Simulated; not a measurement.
# MoS₂: the dielectric function

MoS₂, hexagonal, space group P6₃/mmc (No. 194), with a = 3.169 Å and c = 12.324 Å. The program computed the response with LDA, for independent particles, on a mesh of 9 × 9 × 2 k-points, with Gaussian lines of 0.25 eV full width.

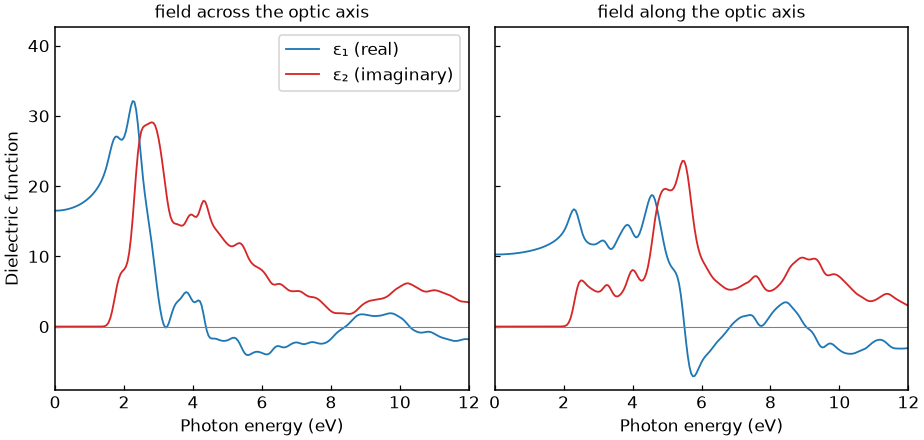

The curve of ε₁ starts from ε∞ = 16.50 with the field across the optic axis, which gives a refractive index of 4.06 for light well below the gap. ε₂ is largest at 2.8 eV, where it reaches 29.1, with further clear peaks at 4.3 and 10.2 eV. With the field along the optic axis, ε₁ starts from 10.26 (an index of 3.20). ε₂ is largest at 5.5 eV, where it reaches 23.6, with further clear peaks at 4.0, 7.6 and 8.9 eV. ε₁ first turns negative at 5.5 eV. The smallest vertical gap on the mesh is 1.65 eV.

Weak waves in the curves can still stem from the k-mesh. Local fields are left out. The smallest gap of all, 0.91 eV on the mesh, is indirect; the weak absorption that sets in there needs phonons and is missing here. LDA as a rule gives too small gaps, so direct absorption probably starts at a higher energy in the real crystal.

Cost of the run (SCF and optical response, LDA, MoS2, 6 atoms, k-mesh 8×8×2, cutoff 420 eV, dense mesh 9×9×2): 55 s of wall time on 4 threads of Arm Neoverse V2, shared host.
